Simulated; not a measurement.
# Molecular dynamics, with input and output: Al16Cu8Sb (part 1 of 5)

The run: molecular dynamics of Al16Cu8Sb (slab, 25 atoms in the cell). Method and program: DFT PBEsol, scalar-relativistic, plane waves, PAW, PAW set soft_1, no spin polarisation.

The structure derives from a Materials Project entry. The input holds or restrains some coordinates. It belongs to a series of runs on one base structure; here: dynamics from the start. Figures and captions count atoms from 1; the log counts them from 0 in places.

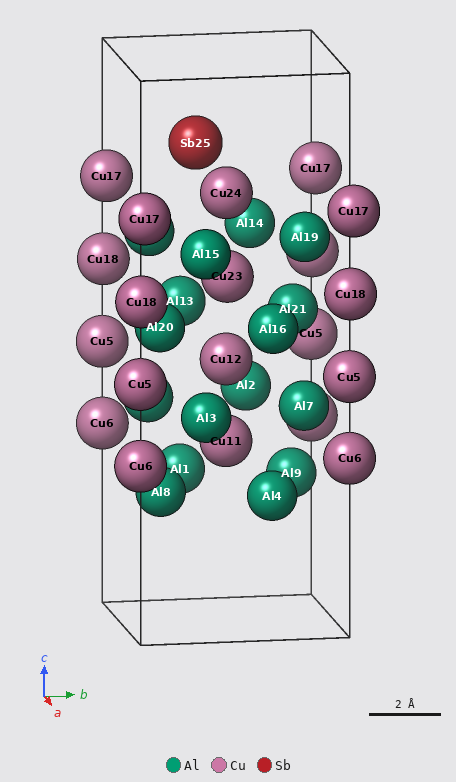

Fig. 1: The starting structure (spheres-only view of the cell of the calculation, with the vacuum cut short, seen slightly off an axis; atoms are numbered from 1 in the order of the input).

### Results in brief

- outcome: finished
- mean temperature over the second half: 635 K
- trajectory: 120 steps, 240 fs
- ensemble: nvt_langevin
- temperature in the input: 700.0 K
- time step: 2 fs
- electrons treated: 215
- potential energy (free energy of the electrons) (last step): −67507.3373 eV
- Fermi energy (last step): 3.408 eV
- largest force (length of the vector) (last step), held atoms and coordinates included: 1.953 eV/Å
- hardware: 2 threads of Arm Neoverse V2, 24 GiB of memory available, shared host
- wall time: 21 min (CPU time 41 min)
- peak memory: 1.7 GiB

### Remarks

Warnings of the run: the PAW datasets were made with another functional. The k-point mesh is coarse for a cell of this size, so the results may not be converged. So short a trajectory is not equilibrated.

### Input
```yaml
crystal:
  lattice:
    - [5.997796, 0.0, 0.0]
    - [0.0, 5.997796, 0.0]
    - [0.0, 0.0, 20.374581]
  atoms:
    - { symbol: Al, position: [0.1586069, 0.3413931, 0.0490808] }
    - { symbol: Al, position: [0.15892533, 0.65705926, 0.16356478] }
    - { symbol: Al, position: [0.84433524, 0.34245465, 0.16326301] }
    - { symbol: Al, position: [0.8413931, 0.6586069, 0.0490808] }
    - { symbol: Cu, position: [0.00336217, -0.00121024, 0.2237561] }
    - { symbol: Cu, position: [0.0, 0.0, 0.1077995] }
    - { symbol: Al, position: [0.65658438, 0.84458188, 0.16325621] }
    - { symbol: Al, position: [0.6586069, 0.1586069, 0.0490808] }
    - { symbol: Al, position: [0.3413931, 0.8413931, 0.0490808] }
    - { symbol: Al, position: [0.34608932, 0.15520206, 0.16400865] }
    - { symbol: Cu, position: [0.5, 0.5, 0.1077995] }
    - { symbol: Cu, position: [0.50422883, 0.50001633, 0.22380129] }
    - { symbol: Al, position: [0.16183431, 0.34382929, 0.28672965] }
    - { symbol: Al, position: [0.16204143, 0.67599293, 0.39364748] }
    - { symbol: Al, position: [0.82851499, 0.3429022, 0.39355327] }
    - { symbol: Al, position: [0.8429449, 0.66297955, 0.28551254] }
    - { symbol: Cu, position: [0.00196815, 0.0196449, 0.45781566] }
    - { symbol: Cu, position: [-0.00068655, 0.00498484, 0.34035552] }
    - { symbol: Al, position: [0.65862265, 0.84776889, 0.40217052] }
    - { symbol: Al, position: [0.65694389, 0.15533022, 0.28206102] }
    - { symbol: Al, position: [0.34869475, 0.84726979, 0.28162649] }
    - { symbol: Al, position: [0.34564722, 0.16062099, 0.39917866] }
    - { symbol: Cu, position: [0.50014765, 0.50667639, 0.34042144] }
    - { symbol: Cu, position: [0.48426034, 0.50500671, 0.45792615] }
    - { symbol: Sb, position: [0.07256815, 0.43248839, 0.50460686] }
basis:
  ecutwfc: 420.0
kpoints:
  mp_grid: { grid: [2, 2, 1] }
hamiltonian:
  xc: pbesol
  pseudopotentials: { kind: paw, paw: { folder: soft_1 } }
scf:
  occupations: { method: fermi_dirac, width: 0.1 }
  lower_state_search: "off"
md:
  timestep: 2
  n_steps: 120
  ensemble: nvt_langevin
  temperature: 700.0
  initial_velocities: maxwell_boltzmann
  seed: 16979
  friction: 0.01
  constraints: [{ sites: [0, 3, 5, 7, 8, 10] }]
```

Launched with:
```bash
dft run input.yaml --threads 2 --pin off --max-ram 5120MiB --backend cpu --events-out ev --progress --plain --runs-dir out
```

### Output
```
Warning: md: disabling space-group detection — thermal motion breaks the input geometry's symmetry, so no spatial operation reduces the k-mesh or symmetrises the density; time reversal is kept, so that k and −k are solved as one point where they differ and the mesh holds both, and exact exchange and, on two spinor components, a DFT+U term hold to it where the run has them: on two components no moment then forms, and a state that bears one, which a typed moment (crystal.atoms[].spin; refused beside efield: under a hybrid functional) reaches, can lie lower, under hf by electronvolts; crystal.symmetry.detect: false (a key that needs symmetry detection or time reversal refuses this as the deck is read) with time_reversal: false beside it drops time reversal too
Warning: [file] the record states the generating functional pbe (its physics header spells it `PBE`), which answers neither for hamiltonian.xc's functional nor for the pbesol family's — results may be inconsistent (PPs are generated against a specific XC)
Warning: [file] the record states the generating functional pbe (its physics header spells it `PBE`), which answers neither for hamiltonian.xc's functional nor for the pbesol family's — results may be inconsistent (PPs are generated against a specific XC)
Warning: [file] the record states the generating functional pbe (its physics header spells it `PBE`), which answers neither for hamiltonian.xc's functional nor for the pbesol family's — results may be inconsistent (PPs are generated against a specific XC)
Engine: dft, aarch64-unknown-linux-gnu
Pseudopotentials: kind: paw
Pseudopotential: Al, paw, valence charge 3, recommended cutoff 420 eV (normal), [file]
Pseudopotential: Cu, paw, valence charge 19, recommended cutoff 420 eV (normal), [file]
Pseudopotential: Sb, paw, valence charge 15, recommended cutoff 420 eV (normal), [file]
Functional definition: PBEsol
  exchange = pbesol_x
  correlation = pbesol_c
Crystal: 25 atoms, lattice volume = 732.946 Å³
Basis set: ecut = 420 eV, 14329 PW (Γ), exchange–correlation on 90×90×288 points (8 copies of the dense FFT grid, shifted against one another)
Bands: 133, of which v1, the nominal top of the filled ones, is band 108 counted from 1 (107 counted from 0)
Symmetry: 1 space group operations
k-points: 4
Non-local potential: Al, projectors of the file, l = 0: 2, l = 1: 2, l = 2: 1
Non-local potential: Cu, projectors of the file, l = 0: 3, l = 1: 2, l = 2: 3, l = 3: 1
Non-local potential: Sb, projectors of the file, l = 0: 2, l = 1: 2, l = 2: 2, l = 3: 1
PAW form: soft (Blöchl's): semilocal exchange-correlation on the pseudo side does not see the compensation charge
PAW frozen core: Al, regenerated for the run's functional, and the local potential with it (the file was generated under x = pbe(κ = 0.804, μ = 0.2195149727645171), c = pbe(β = 0.06672455060314922))
PAW frozen core: Cu, regenerated for the run's functional, and the local potential with it (the file was generated under x = pbe(κ = 0.804, μ = 0.2195149727645171), c = pbe(β = 0.06672455060314922))
PAW frozen core: Sb, regenerated for the run's functional, and the local potential with it (the file was generated under x = pbe(κ = 0.804, μ = 0.2195149727645171), c = pbe(β = 0.06672455060314922))
PAW one-centre angular grid: Al, 110 points (default); XC on 64 Gauss nodes
PAW one-centre angular grid: Cu, 590 points (default); XC on 64 Gauss nodes
PAW one-centre angular grid: Sb, 590 points (default); XC on 64 Gauss nodes
Initial density: superposition of atomic densities (neutral atoms: chi_scale 0, normalization atom)
Initial wavefunctions: pseudopotential atomic-orbital guess
Functional: x = pbesol(κ = 0.804, μ = 0.12345679012345678), c = pbesol(β = 0.046)
SCF iter   1: F=—  HF=-67530.958734 eV  |F-HF|=—  |Δ(HF+E_count)|=         —  Δρ=1.93e-1  dr2=2.14e2  ethr=3.10e-3  ⟨swp⟩=9.0  Hψ=2510  notcnv=0  defer=5
preconditioner: auto → LDOS  [metal: Δε(μ)=0.107 eV  Ē_g=5.859 eV  σ=0.100 eV  W_gap=0.26  n_scr=130 (ndim 8)  ℏωp=16.3 eV  f_vac=0.402  D(μ)=10.62/eV (n_scr^D=66)  β→1.0]
SCF iter   2: F=—  HF=-67541.495639 eV  |F-HF|=—  |Δ(HF+E_count)|=    1.05e1  Δρ=1.55e-1  dr2=1.31e2  ethr=3.10e-3  ⟨swp⟩=7.2  Hψ=1677  notcnv=0  defer=14
SCF iter   3: F=—  HF=-67510.885769 eV  |F-HF|=—  |Δ(HF+E_count)|=    3.06e1  Δρ=5.36e-2  dr2=1.21e1  ethr=3.10e-3  ⟨swp⟩=4.8  Hψ=1423  notcnv=0  defer=19
SCF iter   4: F=—  HF=-67509.758730 eV  |F-HF|=—  |Δ(HF+E_count)|=    1.13e0  Δρ=4.00e-2  dr2=8.78e0  ethr=3.10e-3  ⟨swp⟩=3.2  Hψ=1248  notcnv=0  defer=23
SCF iter   5: F=—  HF=-67508.743807 eV  |F-HF|=—  |Δ(HF+E_count)|=    1.01e0  Δρ=5.91e-3  dr2=1.77e-1  ethr=3.10e-3  ⟨swp⟩=2.0  Hψ=808  notcnv=0  defer=23
SCF iter   6: F=—  HF=-67508.759088 eV  |F-HF|=—  |Δ(HF+E_count)|=   1.53e-2  Δρ=2.36e-3  dr2=2.97e-2  ethr=8.23e-5  ⟨swp⟩=2.0  Hψ=1011  notcnv=0  defer=23
SCF iter   7: F=—  HF=-67508.765623 eV  |F-HF|=—  |Δ(HF+E_count)|=   6.54e-3  Δρ=1.78e-3  dr2=1.99e-2  ethr=1.38e-5  ⟨swp⟩=2.0  Hψ=785  notcnv=0  defer=23
SCF iter   8: F=—  HF=-67508.764288 eV  |F-HF|=—  |Δ(HF+E_count)|=   1.34e-3  Δρ=1.03e-3  dr2=9.00e-3  ethr=9.26e-6  ⟨swp⟩=2.0  Hψ=659  notcnv=0  defer=23
SCF iter   9: F=—  HF=-67508.763965 eV  |F-HF|=—  |Δ(HF+E_count)|=   3.23e-4  Δρ=6.45e-4  dr2=2.34e-3  ethr=4.18e-6  ⟨swp⟩=2.0  Hψ=565  notcnv=0  defer=23
SCF iter  10: F=—  HF=-67508.763679 eV  |F-HF|=—  |Δ(HF+E_count)|=   2.86e-4  Δρ=2.43e-4  dr2=4.10e-4  ethr=1.09e-6  ⟨swp⟩=2.0  Hψ=729  notcnv=0  defer=23
SCF iter  11: F=—  HF=-67508.763638 eV  |F-HF|=—  |Δ(HF+E_count)|=   4.15e-5  Δρ=7.37e-5  dr2=3.98e-5  ethr=1.91e-7  ⟨swp⟩=2.0  Hψ=738  notcnv=0  defer=23
SCF iter  12: F=—  HF=-67508.763661 eV  |F-HF|=—  |Δ(HF+E_count)|=   2.34e-5  Δρ=2.04e-5  dr2=2.85e-6  ethr=1.85e-8  ⟨swp⟩=2.0  Hψ=783  notcnv=0  defer=23
SCF iter  13: F=—  HF=-67508.763707 eV  |F-HF|=—  |Δ(HF+E_count)|=   4.64e-5  Δρ=1.89e-5  dr2=1.76e-6  ethr=1.33e-9  ⟨swp⟩=2.2  Hψ=943  notcnv=0  defer=23
SCF iter  14: F=—  HF=-67508.763707 eV  |F-HF|=—  |Δ(HF+E_count)|=   2.43e-7  Δρ=6.27e-6  dr2=3.43e-7  ethr=8.18e-10  ⟨swp⟩=2.0  Hψ=831  notcnv=0  defer=23
SCF iter  15: F=—  HF=-67508.763707 eV  |F-HF|=—  |Δ(HF+E_count)|=   3.04e-8  Δρ=2.88e-6  dr2=9.34e-8  ethr=1.60e-10  ⟨swp⟩=2.0  Hψ=734  notcnv=0  defer=23
SCF iter  16: F=—  HF=-67508.763707 eV  |F-HF|=—  |Δ(HF+E_count)|=   1.69e-9  Δρ=2.99e-6  dr2=4.00e-8  ethr=4.34e-11  ⟨swp⟩=2.2  Hψ=785  notcnv=0  defer=23
SCF iter  17: F=-67508.763707 eV  HF=-67508.763707 eV  |F-HF|=5.70e-9  |Δ(HF+E_count)|=  2.18e-10  Δρ=1.07e-6  dr2=7.60e-9  ethr=1.16e-11  ⟨swp⟩=4.0  Hψ=1698  notcnv=0
SCF 1 converged in 17 iterations: F = -67508.763707 eV  dr2 = 7.60e-9
  greatest PAW one-centre occupation: 1.000 electrons in one spin orbital (limit 2), on the Cu atom at site 23 (counted from 0), in its partial waves of l = 0
md step     0: t =     0.00 fs  T =   700.0 K  F+E_penalty+E_count = -67508.76370716 eV  E_kin = 1.719158 eV  (17 SCF iters)
Initial density: handed on by an earlier stage of this run
Initial wavefunctions: those handed on with the density
iter 1 solved again at ethr=3.37e-6 eV; its pass at ethr=3.10e-3 eV (dr2=7.25e-3 eV) is discarded
SCF iter   1: F=—  HF=-67508.753434 eV  |F-HF|=—  |Δ(HF+E_count)|=         —  Δρ=1.11e-3  dr2=7.25e-3  ethr=3.37e-6  ⟨swp⟩=2.8  Hψ=2714  notcnv=0
preconditioner: auto → LDOS  [metal: Δε(μ)=0.014 eV  Ē_g=6.624 eV  σ=0.100 eV  W_gap=0.03  n_scr=130 (ndim 8)  ℏωp=16.3 eV  f_vac=0.410  D(μ)=12.09/eV (n_scr^D=66)  β→1.0]
SCF iter   2: F=—  HF=-67508.752246 eV  |F-HF|=—  |Δ(HF+E_count)|=   1.19e-3  Δρ=8.58e-4  dr2=4.80e-3  ethr=3.37e-6  ⟨swp⟩=2.0  Hψ=934  notcnv=0
SCF iter   3: F=—  HF=-67508.751458 eV  |F-HF|=—  |Δ(HF+E_count)|=   7.88e-4  Δρ=6.80e-4  dr2=2.08e-3  ethr=2.23e-6  ⟨swp⟩=2.0  Hψ=941  notcnv=0
SCF iter   4: F=—  HF=-67508.751075 eV  |F-HF|=—  |Δ(HF+E_count)|=   3.83e-4  Δρ=8.03e-5  dr2=9.88e-5  ethr=9.69e-7  ⟨swp⟩=2.0  Hψ=700  notcnv=0
[...]
md step     1: t =     2.00 fs  T =   673.8 K  F+E_penalty+E_count = -67508.75109015 eV  E_kin = 1.654726 eV  (9 SCF iters)
[... from here on the SCF iterations and repeated set-up lines of each step are left out, up to the last step ...]
md step     2: t =     4.00 fs  T =   631.0 K  F+E_penalty+E_count = -67508.71857568 eV  E_kin = 1.549804 eV  (9 SCF iters)
md step     3: t =     6.00 fs  T =   630.9 K  F+E_penalty+E_count = -67508.66936108 eV  E_kin = 1.549473 eV  (9 SCF iters)
md step     4: t =     8.00 fs  T =   646.1 K  F+E_penalty+E_count = -67508.60342132 eV  E_kin = 1.586896 eV  (9 SCF iters)
md step     5: t =    10.00 fs  T =   626.4 K  F+E_penalty+E_count = -67508.52321943 eV  E_kin = 1.538409 eV  (7 SCF iters)
md step     6: t =    12.00 fs  T =   582.7 K  F+E_penalty+E_count = -67508.43270273 eV  E_kin = 1.430957 eV  (7 SCF iters)
md step     7: t =    14.00 fs  T =   588.9 K  F+E_penalty+E_count = -67508.33140716 eV  E_kin = 1.446182 eV  (7 SCF iters)
md step     8: t =    16.00 fs  T =   566.5 K  F+E_penalty+E_count = -67508.22351691 eV  E_kin = 1.391355 eV  (8 SCF iters)
md step     9: t =    18.00 fs  T =   557.2 K  F+E_penalty+E_count = -67508.11701854 eV  E_kin = 1.368421 eV  (8 SCF iters)
md step    10: t =    20.00 fs  T =   486.2 K  F+E_penalty+E_count = -67508.01735400 eV  E_kin = 1.194063 eV  (9 SCF iters)
md step    11: t =    22.00 fs  T =   413.6 K  F+E_penalty+E_count = -67507.92536549 eV  E_kin = 1.015759 eV  (8 SCF iters)
md step    12: t =    24.00 fs  T =   408.6 K  F+E_penalty+E_count = -67507.84340162 eV  E_kin = 1.003584 eV  (8 SCF iters)
md step    13: t =    26.00 fs  T =   379.8 K  F+E_penalty+E_count = -67507.77528290 eV  E_kin = 0.932753 eV  (7 SCF iters)
md step    14: t =    28.00 fs  T =   369.1 K  F+E_penalty+E_count = -67507.71575049 eV  E_kin = 0.906565 eV  (7 SCF iters)
md step    15: t =    30.00 fs  T =   326.3 K  F+E_penalty+E_count = -67507.66570404 eV  E_kin = 0.801272 eV  (7 SCF iters)
md step    16: t =    32.00 fs  T =   313.2 K  F+E_penalty+E_count = -67507.62962380 eV  E_kin = 0.769200 eV  (7 SCF iters)
md step    17: t =    34.00 fs  T =   332.2 K  F+E_penalty+E_count = -67507.60601671 eV  E_kin = 0.815981 eV  (7 SCF iters)
md step    18: t =    36.00 fs  T =   358.4 K  F+E_penalty+E_count = -67507.59600042 eV  E_kin = 0.880301 eV  (7 SCF iters)
md step    19: t =    38.00 fs  T =   348.2 K  F+E_penalty+E_count = -67507.59809182 eV  E_kin = 0.855163 eV  (7 SCF iters)
md step    20: t =    40.00 fs  T =   363.5 K  F+E_penalty+E_count = -67507.60919474 eV  E_kin = 0.892666 eV  (9 SCF iters)
md step    21: t =    42.00 fs  T =   389.4 K  F+E_penalty+E_count = -67507.62437763 eV  E_kin = 0.956397 eV  (7 SCF iters)
md step    22: t =    44.00 fs  T =   440.4 K  F+E_penalty+E_count = -67507.63872713 eV  E_kin = 1.081706 eV  (7 SCF iters)
md step    23: t =    46.00 fs  T =   418.7 K  F+E_penalty+E_count = -67507.65424416 eV  E_kin = 1.028338 eV  (7 SCF iters)
md step    24: t =    48.00 fs  T =   429.2 K  F+E_penalty+E_count = -67507.67259558 eV  E_kin = 1.053999 eV  (7 SCF iters)
md step    25: t =    50.00 fs  T =   467.3 K  F+E_penalty+E_count = -67507.68435876 eV  E_kin = 1.147770 eV  (7 SCF iters)
md step    26: t =    52.00 fs  T =   438.8 K  F+E_penalty+E_count = -67507.68639068 eV  E_kin = 1.077726 eV  (7 SCF iters)
md step    27: t =    54.00 fs  T =   513.9 K  F+E_penalty+E_count = -67507.68468936 eV  E_kin = 1.262054 eV  (8 SCF iters)
md step    28: t =    56.00 fs  T =   565.3 K  F+E_penalty+E_count = -67507.67991592 eV  E_kin = 1.388427 eV  (7 SCF iters)
md step    29: t =    58.00 fs  T =   569.1 K  F+E_penalty+E_count = -67507.66727701 eV  E_kin = 1.397623 eV  (8 SCF iters)
md step    30: t =    60.00 fs  T =   568.0 K  F+E_penalty+E_count = -67507.64361193 eV  E_kin = 1.394950 eV  (9 SCF iters)
md step    31: t =    62.00 fs  T =   567.9 K  F+E_penalty+E_count = -67507.61740865 eV  E_kin = 1.394687 eV  (7 SCF iters)
md step    32: t =    64.00 fs  T =   615.3 K  F+E_penalty+E_count = -67507.58992882 eV  E_kin = 1.511041 eV  (7 SCF iters)
md step    33: t =    66.00 fs  T =   604.4 K  F+E_penalty+E_count = -67507.55710988 eV  E_kin = 1.484488 eV  (8 SCF iters)
md step    34: t =    68.00 fs  T =   552.8 K  F+E_penalty+E_count = -67507.52644487 eV  E_kin = 1.357542 eV  (6 SCF iters)
md step    35: t =    70.00 fs  T =   589.6 K  F+E_penalty+E_count = -67507.49799949 eV  E_kin = 1.447947 eV  (7 SCF iters)
md step    36: t =    72.00 fs  T =   543.1 K  F+E_penalty+E_count = -67507.46337106 eV  E_kin = 1.333771 eV  (7 SCF iters)
md step    37: t =    74.00 fs  T =   529.6 K  F+E_penalty+E_count = -67507.42571623 eV  E_kin = 1.300763 eV  (7 SCF iters)
md step    38: t =    76.00 fs  T =   486.5 K  F+E_penalty+E_count = -67507.38955320 eV  E_kin = 1.194710 eV  (7 SCF iters)
md step    39: t =    78.00 fs  T =   479.3 K  F+E_penalty+E_count = -67507.35562379 eV  E_kin = 1.177156 eV  (7 SCF iters)
md step    40: t =    80.00 fs  T =   459.4 K  F+E_penalty+E_count = -67507.32652356 eV  E_kin = 1.128317 eV  (9 SCF iters)
md step    41: t =    82.00 fs  T =   456.3 K  F+E_penalty+E_count = -67507.30006352 eV  E_kin = 1.120699 eV  (7 SCF iters)
md step    42: t =    84.00 fs  T =   429.3 K  F+E_penalty+E_count = -67507.27793439 eV  E_kin = 1.054255 eV  (7 SCF iters)
md step    43: t =    86.00 fs  T =   445.3 K  F+E_penalty+E_count = -67507.26935394 eV  E_kin = 1.093521 eV  (7 SCF iters)
md step    44: t =    88.00 fs  T =   431.1 K  F+E_penalty+E_count = -67507.27181036 eV  E_kin = 1.058638 eV  (7 SCF iters)
md step    45: t =    90.00 fs  T =   409.2 K  F+E_penalty+E_count = -67507.27619706 eV  E_kin = 1.004917 eV  (7 SCF iters)
md step    46: t =    92.00 fs  T =   368.4 K  F+E_penalty+E_count = -67507.28076828 eV  E_kin = 0.904684 eV  (7 SCF iters)
md step    47: t =    94.00 fs  T =   389.8 K  F+E_penalty+E_count = -67507.29166153 eV  E_kin = 0.957203 eV  (7 SCF iters)
md step    48: t =    96.00 fs  T =   388.5 K  F+E_penalty+E_count = -67507.31515136 eV  E_kin = 0.954223 eV  (7 SCF iters)
md step    49: t =    98.00 fs  T =   362.6 K  F+E_penalty+E_count = -67507.35020058 eV  E_kin = 0.890556 eV  (7 SCF iters)
md step    50: t =   100.00 fs  T =   344.1 K  F+E_penalty+E_count = -67507.39082423 eV  E_kin = 0.845090 eV  (9 SCF iters)
md step    51: t =   102.00 fs  T =   375.0 K  F+E_penalty+E_count = -67507.43566381 eV  E_kin = 0.920864 eV  (7 SCF iters)
```
